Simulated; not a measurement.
# BePd: single points about a listed cell

Aim: see how energy, forces, stress and gap of BePd answer to moves of single atoms, swapped elements, distortions that keep the symmetry. Nothing is relaxed unless a step says so.

Method: DFT PBEsol, scalar-relativistic, plane waves, PAW.

1 further run of the same task is left out (set aside as unsound or not needed).

## (1) Starting point

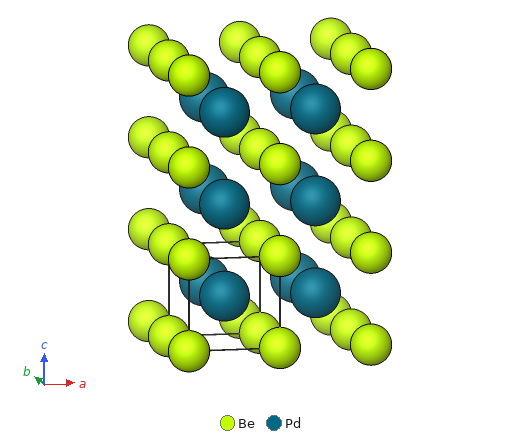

Start, viewed slightly off an axis; beryllium green, palladium blue. 2×2×3 cells are drawn. Atoms on the faces are drawn again on the opposite ones.

As a file:

```xyz
2
Lattice="2.8130 0.0000 0.0000 0.0000 2.8130 0.0000 0.0000 0.0000 2.8130" Properties=species:S:1:pos:R:3 pbc="T T T"
Be    0.0000    0.0000    0.0000
Pd    1.4065    1.4065    1.4065
```

The structure comes from the Crystallography Open Database.

## (2) A change within the space group

What differs from the listed cell: strain xx, yy, zz, yz, xz, xy = -1.8, -1.8, -1.8, +0.0, +0.0, +0.0 %.

input.yaml reads:

```yaml
crystal:
  lattice:
    - [2.76155023, 0.0, 0.0]
    - [0.0, 2.76155023, 0.0]
    - [0.0, 0.0, 2.76155023]
  atoms:
    - { symbol: Be, position: [0.0, 0.0, 0.0] }
    - { symbol: Pd, position: [0.5, 0.5, 0.5] }
basis:
  ecutwfc: 420
kpoints:
  mp_grid: { grid: [14, 14, 14] }
hamiltonian:
  xc: pbesol
scf:
  occupations: { method: gaussian, width: 0.1 }
output:
  forces: true
  stress: true
  eigenvalues: true
  write_density: true
  write_potential: true
  elf: true
  volumetric_format: npy
```

Run with:

```
> dft run input.yaml --threads 1 --pin off --max-ram 1331MiB --backend cpu --events-out ev --progress --plain --runs-dir out
```

Standard output (excerpt; [...] marks lines left out):

```text
Warning: RAYON_NUM_THREADS=1 ignored (pool sized by the plan → 1); use --threads N
[...]
Pseudopotentials: kind: paw
Pseudopotential: Be, paw, valence charge 2, recommended cutoff 420 eV (normal), Be.paw
Pseudopotential: Pd, paw, valence charge 18, recommended cutoff 420 eV (normal), Pd.paw
Functional definition: PBEsol
[...]
Crystal: 2 atoms, lattice volume = 21.060 Å³
Basis set: ecut = 420 eV, 437 PW (Γ), exchange–correlation on 40×40×40 points (8 copies of the dense FFT grid, shifted against one another)
Bands: 14, of which v1, the nominal top of the filled ones, is band 10 counted from 1 (9 counted from 0)
Symmetry: 48 space group operations
Space group: Pm-3m (ITA 221), of the structure as read, at distance tolerance 2.8e-5 Å
k-points: 120 of 2744
[...]
SCF iter   1: F=—  HF=-6998.232217 eV  |F-HF|=—  |Δ(HF+E_count)|=         —  Δρ=8.63e-3  dr2=1.52e-2  ethr=1.77e-3  ⟨swp⟩=5.0  Hψ=9441  notcnv=0
[...]
SCF iter   6: F=-6998.228321 eV  HF=-6998.228321 eV  |F-HF|=1.82e-12  |Δ(HF+E_count)|=  2.82e-10  Δρ=1.12e-7  dr2=8.43e-13  ethr=3.97e-12  ⟨swp⟩=4.1  Hψ=7868  notcnv=0
[...]
SCF converged after 6 iterations
Free energy (F): -6998.228321 eV
[...]
E sigma→0 (E₀):  -6998.226213 eV
Entropy (-TS):   -0.004216 eV (-2.108 meV/atom)
Fermi energy:    18.055019 eV
[...]
--- Forces (eV/Å), atoms counted from 1 ---
  atom   1  Be    -0.00000000     0.00000000     0.00000000
  atom   2  Pd     0.00000000     0.00000000     0.00000000
[...]
--- Stress (GPa, compression-positive) ---
        8.127854       0.000000      -0.000000
        0.000000       8.127854       0.000000
        0.000000       0.000000       8.127854
  P = ⅓ Tr σ = 8.1279 GPa (81.279 kbar)
--- Band table (eV; the first three rows and the last of 120) ---
  k-point 0: bands = ["-67.5253", "-33.1699", "-33.1699", "-33.1699", "7.9145", "12.0060", "12.0060", "15.5905", "15.5905", "15.5905", "23.4845", "23.4845", "23.4845", "32.7140"]
[...]
```

Run time: 3.1 s. Hardware: 1 thread of an Arm CPU, shared host; peak memory 0.3 GiB.

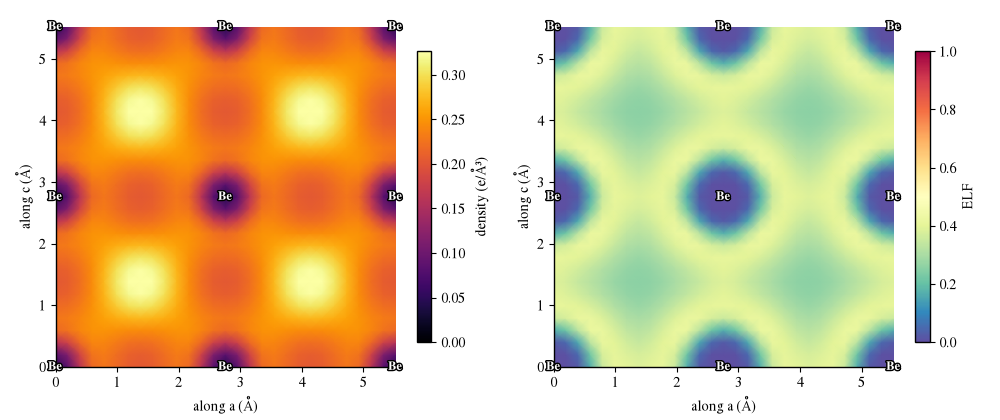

Density (left) and ELF (right) in a lattice plane of the grid's cell (edges 2.76 and 2.76 Å, at 0.000 of the third edge), which holds Be. Only atoms in the plane are labelled. Both are smooth fields of the valence electrons: close to the nuclei they are not physical.

## (3) One element swapped, cell strained: Be → Mg, first probe

Against the listed cell: Mg takes all sites of Be, and lengths are scaled by 1.115 as a first guess of the size; strain xx, yy, zz, yz, xz, xy = +1.7, +1.7, +1.7, +0.0, +0.0, +0.0 %.

input.yaml reads:

```yaml
crystal:
  lattice:
    - [3.1908282746, 0.0, 0.0]
    - [0.0, 3.1908282746, 0.0]
    - [0.0, 0.0, 3.1908282746]
  atoms:
    - { symbol: Mg, position: [0.0, 0.0, 0.0] }
    - { symbol: Pd, position: [0.5, 0.5, 0.5] }
basis:
  ecutwfc: 420
kpoints:
  mp_grid: { grid: [6, 6, 6] }
hamiltonian:
  xc: pbesol
scf:
  occupations: { method: gaussian, width: 0.1 }
output:
  forces: true
  stress: true
  eigenvalues: true
```

Run with:

```
> dft run input.yaml --threads 1 --pin off --max-ram 1331MiB --backend cpu --events-out ev --progress --plain --runs-dir out
```

Standard output (excerpt; [...] marks lines left out):

```text
Warning: RAYON_NUM_THREADS=1 ignored (pool sized by the plan → 1); use --threads N
[...]
[... 1 set-up line as earlier in the session ...]
Pseudopotential: Mg, paw, valence charge 10, recommended cutoff 420 eV (normal), Mg.paw
[... 2 set-up lines as earlier in the session ...]
[...]
Crystal: 2 atoms, lattice volume = 32.487 Å³
Basis set: ecut = 420 eV, 619 PW (Γ), exchange–correlation on 48×48×48 points (8 copies of the dense FFT grid, shifted against one another)
Bands: 18, of which v1, the nominal top of the filled ones, is band 14 counted from 1 (13 counted from 0)
[... 1 set-up line as earlier in the session ...]
Space group: Pm-3m (ITA 221), of the structure as read, at distance tolerance 3.2e-5 Å
k-points: 20 of 216
[...]
SCF iter   1: F=—  HF=-8820.042775 eV  |F-HF|=—  |Δ(HF+E_count)|=         —  Δρ=7.54e-3  dr2=1.77e-2  ethr=1.77e-3  ⟨swp⟩=5.0  Hψ=1696  notcnv=0
[...]
SCF iter   6: F=-8820.038659 eV  HF=-8820.038659 eV  |F-HF|=3.27e-11  |Δ(HF+E_count)|=   1.88e-9  Δρ=7.56e-7  dr2=5.40e-11  ethr=1.60e-11  ⟨swp⟩=2.4  Hψ=1129  notcnv=0
[...]
SCF converged after 6 iterations
Free energy (F): -8820.038659 eV
[...]
E sigma→0 (E₀):  -8820.034708 eV
Entropy (-TS):   -0.007902 eV (-3.951 meV/atom)
Fermi energy:    12.961246 eV
[...]
--- Forces (eV/Å), atoms counted from 1 ---
  atom   1  Mg    -0.00000000     0.00000000    -0.00000000
  atom   2  Pd     0.00000000     0.00000000     0.00000000
[...]
--- Stress (GPa, compression-positive) ---
       -3.772990       0.000000       0.000000
        0.000000      -3.772990       0.000000
        0.000000       0.000000      -3.772990
  P = ⅓ Tr σ = -3.7730 GPa (-37.730 kbar)
--- Band table (eV; the first three rows and the last of 20) ---
  k-point 0: bands = ["-71.2030", "-61.6198", "-36.9485", "-36.9485", "-36.9485", "-28.5574", "-28.5574", "-28.5574", "5.5607", "9.1710", "9.1710", "11.0704", "11.0704", "11.0704", "19.9347", "19.9347", "19.9347", "22.7331"]
[...]
```

It took 1.1 s on 1 thread of an Arm CPU, shared host; peak memory 0.26 GiB.

## (4) One element swapped, cell strained: Be → Mg

input.yaml, as its differences from that of step 3:

```diff
@@ -11,3 +11,3 @@
 kpoints:
-  mp_grid: { grid: [6, 6, 6] }
+  mp_grid: { grid: [14, 14, 14] }
 hamiltonian:
```

Run with:

```
> dft run input.yaml --threads 1 --pin off --max-ram 1331MiB --backend cpu --events-out ev --progress --plain --runs-dir out
```

Standard output (excerpt; [...] marks lines left out):

```text
Warning: RAYON_NUM_THREADS=1 ignored (pool sized by the plan → 1); use --threads N
[...]
[... 4 set-up lines as earlier in the session ...]
[...]
Crystal: 2 atoms, lattice volume = 32.487 Å³
Basis set: ecut = 420 eV, 619 PW (Γ), exchange–correlation on 48×48×48 points (8 copies of the dense FFT grid, shifted against one another)
Bands: 18, of which v1, the nominal top of the filled ones, is band 14 counted from 1 (13 counted from 0)
[... 2 set-up lines as earlier in the session ...]
k-points: 120 of 2744
[...]
SCF iter   1: F=—  HF=-8820.087251 eV  |F-HF|=—  |Δ(HF+E_count)|=         —  Δρ=9.32e-3  dr2=3.06e-2  ethr=1.77e-3  ⟨swp⟩=5.0  Hψ=9951  notcnv=0
[...]
SCF iter   6: F=-8820.080916 eV  HF=-8820.080916 eV  |F-HF|=1.09e-10  |Δ(HF+E_count)|=   4.57e-9  Δρ=9.93e-7  dr2=1.98e-10  ethr=1.65e-10  ⟨swp⟩=2.3  Hψ=6978  notcnv=0
[...]
SCF converged after 6 iterations
Free energy (F): -8820.080916 eV
[...]
E sigma→0 (E₀):  -8820.078886 eV
Entropy (-TS):   -0.004061 eV (-2.030 meV/atom)
Fermi energy:    13.038895 eV
[...]
--- Forces (eV/Å), atoms counted from 1 ---
  atom   1  Mg    -0.00000000     0.00000000     0.00000000
  atom   2  Pd     0.00000000     0.00000000     0.00000000
[...]
--- Stress (GPa, compression-positive) ---
       -4.408924      -0.000000       0.000000
       -0.000000      -4.408924       0.000000
        0.000000       0.000000      -4.408924
  P = ⅓ Tr σ = -4.4089 GPa (-44.089 kbar)
--- Band table (eV; the first three rows and the last of 120) ---
  k-point 0: bands = ["-71.2495", "-61.6214", "-36.9920", "-36.9920", "-36.9920", "-28.5592", "-28.5592", "-28.5592", "5.5599", "9.1422", "9.1422", "11.0410", "11.0410", "11.0410", "19.9343", "19.9343", "19.9343", "22.7273"]
[...]
```

Wall time 3.7 s (1 thread of an Arm CPU, shared host); peak memory 0.33 GiB.

## (5) One atom moved

What differs from the listed cell: atom 1 (Be) moved by 0.23 Å.

input.yaml reads:

```yaml
crystal:
  lattice:
    - [2.813, 0.0, 0.0]
    - [0.0, 2.813, 0.0]
    - [0.0, 0.0, 2.813]
  atoms:
    - { symbol: Be, position: [0.0799857803, 0.0, 0.0] }
    - { symbol: Pd, position: [0.5, 0.5, 0.5] }
basis:
  ecutwfc: 420
kpoints:
  mp_grid: { grid: [14, 14, 14] }
hamiltonian:
  xc: pbesol
scf:
  occupations: { method: gaussian, width: 0.1 }
output:
  forces: true
  stress: true
  eigenvalues: true
  populations: true
```

Run with:

```
> dft run input.yaml --threads 1 --pin off --max-ram 1331MiB --backend cpu --events-out ev --progress --plain --runs-dir out
```

Standard output:

```text
Warning: RAYON_NUM_THREADS=1 ignored (pool sized by the plan → 1); use --threads N
Engine: dft, aarch64-unknown-linux-gnu
[... 4 set-up lines as earlier in the session ...]
  exchange = pbesol_x
  correlation = pbesol_c
Crystal: 2 atoms, lattice volume = 22.259 Å³
Basis set: ecut = 420 eV, 461 PW (Γ), exchange–correlation on 40×40×40 points (8 copies of the dense FFT grid, shifted against one another)
Bands: 14, of which v1, the nominal top of the filled ones, is band 10 counted from 1 (9 counted from 0)
Symmetry: 8 space group operations
Space group: P4mm (ITA 99), of the structure as read, at distance tolerance 2.8e-5 Å
k-points: 288 of 2744 (time reversal used)
Non-local potential: Be, projectors of the file, l = 0: 2, l = 1: 2, l = 2: 1
Non-local potential: Pd, projectors of the file, l = 0: 2, l = 1: 2, l = 2: 2, l = 3: 1
PAW form: soft (Blöchl's): semilocal exchange-correlation on the pseudo side does not see the compensation charge
PAW frozen core: Be, regenerated for the run's functional, and the local potential with it (the file was generated under x = pbe(κ = 0.804, μ = 0.2195149727645171), c = pbe(β = 0.06672455060314922))
PAW frozen core: Pd, regenerated for the run's functional, and the local potential with it (the file was generated under x = pbe(κ = 0.804, μ = 0.2195149727645171), c = pbe(β = 0.06672455060314922))
PAW one-centre angular grid: Be, 110 points (default); XC on 64 Gauss nodes
PAW one-centre angular grid: Pd, 590 points (default); XC on 64 Gauss nodes
Initial density: superposition of atomic densities (neutral atoms: chi_scale 0, normalization atom), corrected by the library's trained network
Initial wavefunctions: pseudopotential atomic-orbital guess
Functional: x = pbesol(κ = 0.804, μ = 0.12345679012345678), c = pbesol(β = 0.046)
SCF iter   1: F=—  HF=-6998.145575 eV  |F-HF|=—  |Δ(HF+E_count)|=         —  Δρ=9.18e-3  dr2=1.86e-2  ethr=1.77e-3  ⟨swp⟩=5.0  Hψ=22931  notcnv=0
preconditioner: auto → none  [metal: Δε(μ)=0.020 eV  Ē_g=10.787 eV  σ=0.100 eV  W_gap=0.11  n_scr=6 (ndim 8)  ℏωp=27.3 eV  f_vac=0.000  D(μ)=0.76/eV (n_scr^D=6)  sad-step TF]
SCF iter   2: F=—  HF=-6998.142345 eV  |F-HF|=—  |Δ(HF+E_count)|=   3.23e-3  Δρ=4.78e-3  dr2=5.54e-3  ethr=9.32e-5  ⟨swp⟩=1.0  Hψ=6336  notcnv=0
SCF iter   3: F=—  HF=-6998.141104 eV  |F-HF|=—  |Δ(HF+E_count)|=   1.24e-3  Δρ=2.65e-4  dr2=8.62e-6  ethr=2.77e-5  ⟨swp⟩=2.6  Hψ=5563  notcnv=0
SCF iter   4: F=—  HF=-6998.141103 eV  |F-HF|=—  |Δ(HF+E_count)|=   1.18e-6  Δρ=5.07e-5  dr2=3.16e-7  ethr=4.31e-8  ⟨swp⟩=2.5  Hψ=6701  notcnv=0
iter 5 did not close the SCF: its close was put off for the readings that it lacked (scf_convergence_deferred on its scf_iter line)
SCF iter   5: F=-6998.141103 eV  HF=-6998.141103 eV  |F-HF|=5.62e-8  |Δ(HF+E_count)|=   2.70e-8  Δρ=1.96e-5  dr2=7.76e-8  ethr=1.58e-9  ⟨swp⟩=2.1  Hψ=6040  notcnv=0
SCF iter   6: F=-6998.141103 eV  HF=-6998.141103 eV  |F-HF|=6.09e-11  |Δ(HF+E_count)|=   2.67e-8  Δρ=2.26e-6  dr2=4.99e-10  ethr=3.88e-10  ⟨swp⟩=2.4  Hψ=13891  notcnv=0
SCF 1 converged in 6 iterations: F = -6998.141103 eV  dr2 = 4.99e-10
SCF converged after 6 iterations
Free energy (F): -6998.141103 eV
Harris-Foulkes:  -6998.141103 eV  (|F-HF|=6.09e-11)
Internal energy: -6998.137026 eV  (E = F + TS)
E sigma→0 (E₀):  -6998.139065 eV
Entropy (-TS):   -0.004076 eV (-2.038 meV/atom)
Fermi energy:    16.787516 eV
--- Per-component energies (eV) ---
  E_band       = -192.718176
  E_kinetic    = 534.448226
  E_local      = -2210.082600  (includes V_loc(G=0)·N_el)
  E_nonlocal   = 222.059594
  E_hartree    = 912.394654
  E_xc         = -188.383488
  E_vxc        = -233.460371  (∫ρ·V_xc dr)
  E_paw        = -3741.585563  (= ΣΔE_a)
  E_vpaw       = -330.472536  (= ΣTr[D̂ρ^β])
  E_aug_tail   = 0.000228  (compensation charges beyond the density's cutoff)
  E_ewald      = -2527.300133
  E_core_change = 0.312055  (= ΣΔE_core)
  E_smearing   = -0.004076  (= −TS)
  E_closure    = 0.000000  (closes the sum)
  Σ components = -6998.141103   (vs F -6998.141103, Δ=0.00e0)
--- Forces (eV/Å), atoms counted from 1 ---
  atom   1  Be    -0.92690958    -0.00000000     0.00000000
  atom   2  Pd     0.92695215     0.00000000     0.00000000
  max |Σ_I F_I| component: 4.26e-5 eV/Å
--- Stress (GPa, compression-positive) ---
       -2.505137      -0.000000       0.000000
       -0.000000       0.787886       0.000000
        0.000000       0.000000       0.787886
  P = ⅓ Tr σ = -0.3098 GPa (-3.098 kbar)
--- Band table (eV; the first three rows and the last of 288) ---
  k-point 0: bands = ["-68.5798", "-34.2468", "-34.2468", "-34.2284", "7.1239", "11.1103", "11.1305", "14.3967", "14.4164", "14.4164", "22.2058", "22.2058", "22.5977", "30.4521"]
  k-point 1: bands = ["-68.5791", "-34.2559", "-34.2460", "-34.2276", "7.2232", "11.1376", "11.1786", "14.2860", "14.3270", "14.4338", "21.7778", "22.3982", "22.8129", "30.3668"]
  k-point 2: bands = ["-68.5772", "-34.2811", "-34.2438", "-34.2255", "7.5113", "11.2060", "11.3245", "14.0198", "14.0903", "14.4564", "20.8267", "22.9365", "23.2895", "30.0113"]
  k-point 287: bands = ["-68.5383", "-34.3891", "-34.3891", "-34.3692", "10.3359", "10.4074", "10.4074", "15.5384", "15.5496", "21.1386", "21.7103", "21.7103", "22.4439", "24.1490"]
--- Löwdin populations: 2 sites ---
  site symbol       q [e]
     0     Be      1.3965
     1     Pd     17.6018
  spilling = 0.050086 (of n_electrons = 20.000000)
```

Run time: 11 s. Hardware: 1 thread of an Arm CPU, shared host; peak memory 0.36 GiB.

By site:

```
atom  Löwdin electrons
 Be1              1.40
 Pd2             17.60
```

The Löwdin counts miss 1.00 of the 20 electrons, which the atomic orbitals do not span, so they are no charges.

## (6) A single atom displaced

The change: atom 1 (Be) moved by 0.04 Å.

input.yaml, as its differences from that of step 5:

```diff
@@ -6,3 +6,3 @@
   atoms:
-    - { symbol: Be, position: [0.0799857803, 0.0, 0.0] }
+    - { symbol: Be, position: [0.0, 0.0, 0.0159971561] }
     - { symbol: Pd, position: [0.5, 0.5, 0.5] }
@@ -20,2 +20 @@
   eigenvalues: true
-  populations: true
```

Run with:

```
> dft run input.yaml --threads 1 --pin off --max-ram 1331MiB --backend cpu --events-out ev --progress --plain --runs-dir out
```

Standard output (excerpt; [...] marks lines left out):

```text
Warning: RAYON_NUM_THREADS=1 ignored (pool sized by the plan → 1); use --threads N
[...]
[... 4 set-up lines as earlier in the session ...]
[...]
Crystal: 2 atoms, lattice volume = 22.259 Å³
Basis set: ecut = 420 eV, 461 PW (Γ), exchange–correlation on 40×40×40 points (8 copies of the dense FFT grid, shifted against one another)
Bands: 14, of which v1, the nominal top of the filled ones, is band 10 counted from 1 (9 counted from 0)
[... 2 set-up lines as earlier in the session ...]
k-points: 288 of 2744 (time reversal used)
[...]
SCF iter   1: F=—  HF=-6998.245673 eV  |F-HF|=—  |Δ(HF+E_count)|=         —  Δρ=9.17e-3  dr2=1.90e-2  ethr=1.77e-3  ⟨swp⟩=5.0  Hψ=22872  notcnv=0
[...]
SCF iter   6: F=-6998.241077 eV  HF=-6998.241077 eV  |F-HF|=2.66e-10  |Δ(HF+E_count)|=   2.85e-9  Δρ=1.73e-6  dr2=4.80e-10  ethr=4.44e-11  ⟨swp⟩=2.3  Hψ=12410  notcnv=0
[...]
SCF converged after 6 iterations
Free energy (F): -6998.241077 eV
[...]
E sigma→0 (E₀):  -6998.238769 eV
Entropy (-TS):   -0.004616 eV (-2.308 meV/atom)
Fermi energy:    16.798825 eV
[...]
--- Forces (eV/Å), atoms counted from 1 ---
  atom   1  Be     0.00000000     0.00000000    -0.18490253
  atom   2  Pd    -0.00000000     0.00000000     0.18495907
[...]
--- Stress (GPa, compression-positive) ---
       -2.883071       0.000000       0.000000
        0.000000      -2.883071       0.000000
        0.000000       0.000000      -3.014621
  P = ⅓ Tr σ = -2.9269 GPa (-29.269 kbar)
--- Band table (eV; the first three rows and the last of 288) ---
  k-point 0: bands = ["-68.5456", "-34.2043", "-34.2043", "-34.2035", "7.1119", "11.1939", "11.1949", "14.4743", "14.4750", "14.4750", "22.1758", "22.1758", "22.1915", "31.0333"]
[...]
```

Wall time 8.4 s (1 thread of an Arm CPU, shared host); peak memory 0.37 GiB.

## (7) Changing settings: hubbard.sites [{species: Pd, l: d, u_eff: 5.0}], hubbard.double_counting fll, mixing.algorithm broyden, mixing.beta 0.05, mixing.ndim 16

input.yaml, as its differences from that of step 6:

```diff
@@ -14,7 +14,9 @@
   xc: pbesol
+  hubbard: { sites: [{ species: Pd, l: d, u_eff: 5.0 }], double_counting: fll }
 scf:
   occupations: { method: gaussian, width: 0.1 }
+  mixing: { algorithm: broyden, beta: 0.05, ndim: 16 }
 output:
   forces: true
+  eigenvalues: true
   stress: true
-  eigenvalues: true
```

Run with:

```
> dft run input.yaml --threads 1 --pin off --max-ram 1331MiB --backend cpu --events-out ev --progress --plain --runs-dir out
```

Standard output (excerpt; [...] marks lines left out):

```text
Warning: RAYON_NUM_THREADS=1 ignored (pool sized by the plan → 1); use --threads N
Be: projections on atomic orbitals take those of the free atom [He] 2s2, of charge +0.00 (hamiltonian.pseudopotentials.projection_atoms); the dataset's partial waves leave at most 1.1e-9 of an orbital's norm unspanned inside its sphere
Pd: projections on atomic orbitals take those of the free atom [Ar 3d10] 4s2 4p6 4d10, of charge +0.00 (hamiltonian.pseudopotentials.projection_atoms); the dataset's partial waves leave at most 1.0e-5 of an orbital's norm unspanned inside its sphere
[...]
[... 4 set-up lines as earlier in the session ...]
[...]
Crystal: 2 atoms, lattice volume = 22.259 Å³
[...]
SCF converged after 13 iterations
Stability not checked: this state was not tested for a lower state beside it, because the mixer in use, unlike msr1, does not test its closes by its own steps (another_mixer; see scf.mixing.algorithm and scf.lower_state_search)
Free energy (F): -6997.423934 eV
[...]
E sigma→0 (E₀):  -6997.421725 eV
Entropy (-TS):   -0.004417 eV (-2.209 meV/atom)
Fermi energy:    16.582200 eV
[...]
--- Forces (eV/Å), atoms counted from 1 ---
  atom   1  Be     0.00000000     0.00000000    -0.17994906
  atom   2  Pd    -0.00000000     0.00000000     0.17999298
[...]
--- Stress (GPa, compression-positive) ---
       -2.943152       0.000000       0.000000
        0.000000      -2.943152       0.000000
        0.000000       0.000000      -3.054078
  P = ⅓ Tr σ = -2.9801 GPa (-29.801 kbar)
--- Band table (eV; the first three rows and the last of 288) ---
  k-point 0: bands = ["-67.8586", "-33.5556", "-33.5556", "-33.5547", "7.0993", "9.2655", "9.2662", "12.6137", "12.6143", "12.6143", "22.0681", "22.0681", "22.0839", "31.0955"]
[...]
Occupation matrices written to <dir>
```

Wall time 17 s (1 thread of an Arm CPU, shared host); peak memory 0.39 GiB.

| run | ending | energy change | pressure (GPa) | gap (eV) | force (eV/Å) | cycles | time |
| --- | --- | --- | --- | --- | --- | --- | --- |
| step 6 | converged | 0 | -2.9 | 0.00 | 0.18 | 6 | 8.4 s |
| variant | converged | +408.6 meV/atom (U changed: no physical gain or loss) | -3.0 | 0.00 | 0.18 | 13 | 17 s |

Changing the Hubbard U and mixing moves the energy by +408.6 meV/atom. The U term adds an energy of its own, so the shift says nothing about which run is better. Cost: 13 SCF cycles against 6, 17 s against 8.4 s.

## (8) Summary of results

| step | case | energy (meV/atom) | pressure (GPa) | largest force (eV/Å) | gap on the mesh (eV) |
| --- | --- | --- | --- | --- | --- |
| 2 | a change within the space group | +0.0 | 8.1 | 0.00 | 0.00 |
| 4 | one element swapped, cell strained: Be → Mg | n/a | -4.4 | 0.00 | 0.00 |
| 5 | one atom moved | +43.6 | -0.3 | 0.93 | 0.00 |
| 6 | a single atom displaced | -6.3 | -2.9 | 0.18 | 0.00 |

Energies are counted from step 2, with the smearing taken to zero. Other atoms or functionals have another zero of energy (n/a). A gap of 0.00 means none on the mesh at this level.

In words: Among the distorted cells of the listed formula and level the largest force, 0.93 eV/Å, comes in step 5, shared by 2 atoms. The distorted cells of the listed formula and level show no gap on the mesh.
